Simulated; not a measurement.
# Relaxation around a Ge vacancy in CsGeCl₃

A Ge vacancy in CsGeCl₃, a crystal with space group R3m: neutral, in a supercell of 39 atoms. The atoms were relaxed with PBEsol.

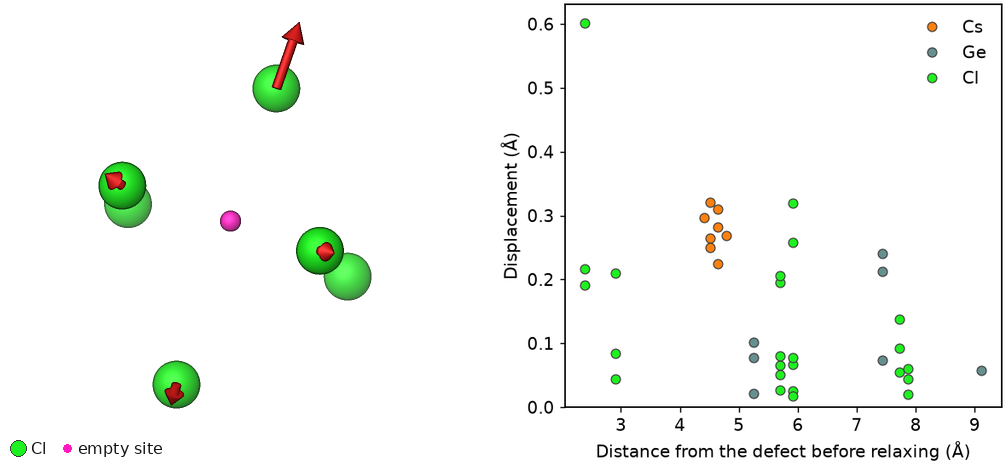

Left: the surroundings of the defect before relaxing, with arrows 2 times as long as the displacements. Right: how far each atom moves.

The nearest neighbours of the empty site are three Cl. Their distance from it grows from 2.39 to 2.72 Å on average. They don't all do so alike: afterwards they lie between 2.58 and 2.99 Å away. Three Cl from farther out come as near as that, 2.84–3.09 Å away. The largest displacement is 0.60 Å; beyond 5.3 Å, half the shortest distance between a defect and its periodic image, no atom moves by more than 0.33 Å.

Measured cost: 4 min on 4 threads of Arm Neoverse V2, shared host (relaxation of atoms, PBEsol, Cs8Ge7Cl24, 39 atoms, k-mesh 1×1×1, cutoff 420 eV).
